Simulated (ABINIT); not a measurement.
# Match the bands to the compounds

AlAs and GaAs in one structure type (F4̄3m), both calculated in ABINIT with the PBE functional. They differ in one element alone, Al and Ga, which stand in one column of the periodic table. Each panel has its zero at its own valence-band top.

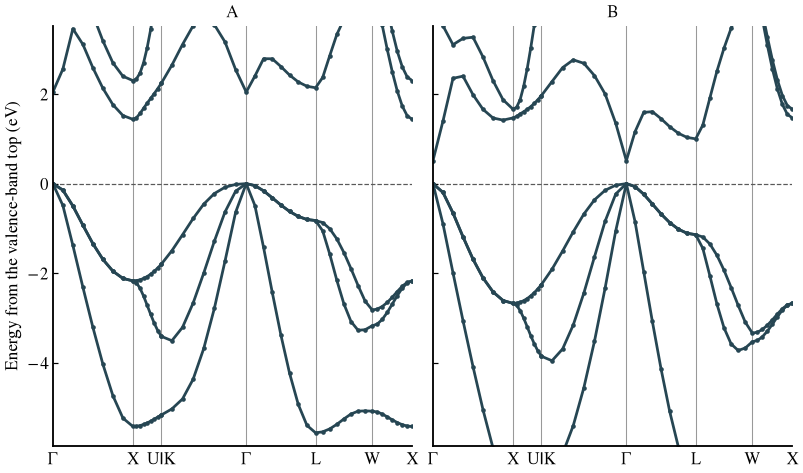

**Which panel shows which compound? The gap falls down the column in these runs.**

A is AlAs and B is GaAs.

| compound | a (Å) | gap on the path (eV) | kind | valence top | conduction bottom |
| --- | --- | --- | --- | --- | --- |
| AlAs | 5.66 | 1.44 | indirect | Γ | X |
| GaAs | 5.65 | 0.51 | direct | Γ | Γ |

AlAs is indirect and GaAs is direct. Spin–orbit coupling is left out, which matters most for the heaviest of them.

Wall times in the study that this comes from, which may hold more runs than are used here (ABINIT, PBE, 2 atoms, cutoff 38 Ha), on shared hosts:

| run | formula | k-mesh | hardware | wall time |
| --- | --- | --- | --- | --- |
| SCF | AlAs | 6×6×6 | 4 MPI ranks of Arm Neoverse V1 | 12 s |
| bands | AlAs | – | 4 MPI ranks of Arm Neoverse V1 | 18 s |
| SCF | GaAs | 6×6×6 | 4 MPI ranks of Intel Xeon at 2.80GHz (Skylake/Cascade Lake) | 45 s |
| bands | GaAs | – | 4 MPI ranks of Intel Xeon at 2.80GHz (Skylake/Cascade Lake) | 46 s |

Each time is that of one step. Some steps read the files of earlier runs, which need not all be listed here.
